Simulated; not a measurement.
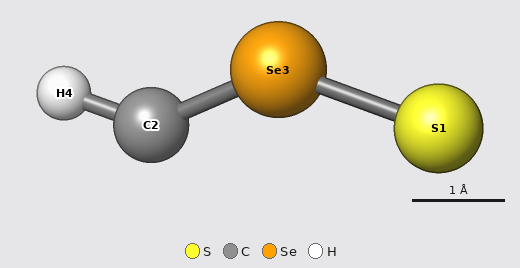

*The input geometry (ball-and-stick view, seen at an oblique angle; atoms are numbered from 1 in the order of the input).*

Bond lengths as drawn: C–H 1.09 Å, C–Se 1.67 Å and S–Se 2.00 Å.

## CHSSe (charge +1): single-point calculation

System: CHSSe, charge +1.
Method: RKS PBE-D4/def2-TZVPP.

The geometry comes from this level: PBE0-D4/def2-TZVP.

## Input
```yaml
crystal:
  periodic: [false, false, false]
  atoms:
    - {symbol: S, position_ang: [-2.268063, 0.462172, 1.358561]}
    - {symbol: C, position_ang: [0.494356, 0.122942, -0.667021]}
    - {symbol: Se, position_ang: [-0.488747, -0.119296, 0.655833]}
    - {symbol: H, position_ang: [1.463991, -0.192762, -1.051932]}
basis:
  gaussian: {orbitals: def2-TZVPP}
total_charge: 1
hamiltonian: {xc: pbe, dispersion: d4}
```

Machine: 2 threads of AMD EPYC 7571, 11 GiB of memory available, shared host.

Run as:
```bash
dft run in.yaml --threads 2 --pin off --events-out ev --progress --plain --max-ram 4352MiB
```

## Output
```
Functional definition: PBE
  name "PBE"
  cite "Perdew, Burke & Ernzerhof, Phys. Rev. Lett. 77, 3865 (1996) doi:10.1103/PhysRevLett.77.3865"
  parent pbe
  parameter kappa = 0.804
  parameter beta = 0.06672455060314922
  exchange = pbe_x(kappa = kappa, mu = beta*pi^2/3)
  correlation = pbe_c(beta = beta)
910 factors; their error is unknown
mean field evaluation 1: about -77190.4086 eV, gradient 9.1e1 eV
mean field evaluation 2: about -77034.7643 eV, gradient 1.8e2 eV
mean field evaluation 4: about -77199.9345 eV, gradient 5.7e1 eV
mean field evaluation 8: about -77210.9412 eV, gradient 8.5e-1 eV
mean field evaluation 16: about -77210.9112 eV, gradient 2.4e-3 eV
mean field -77210.91120346 eV, -2837.4486512920 hartree, gradient 7.0e-5 eV, S^2 0.000000; 1 other end points of the search recorded, 0 dependent functions left out
reference -77210.91123508 eV, -2837.4486524540 hartree; 28, 28 occupied and 107, 107 virtual orbitals, 910 factors
Total energy: -77210.99711799 eV, -2837.4518085926 hartree
```

## Results in brief

- outcome: converged
- total energy: −77210.9971 eV
- mean-field energy: −77210.9112 eV
- dispersion energy: −0.0859 eV
- SCF solution under orbital rotations: stable
- wall time: 5.5 s (CPU time 10 s)
- peak memory: 0.16 GiB
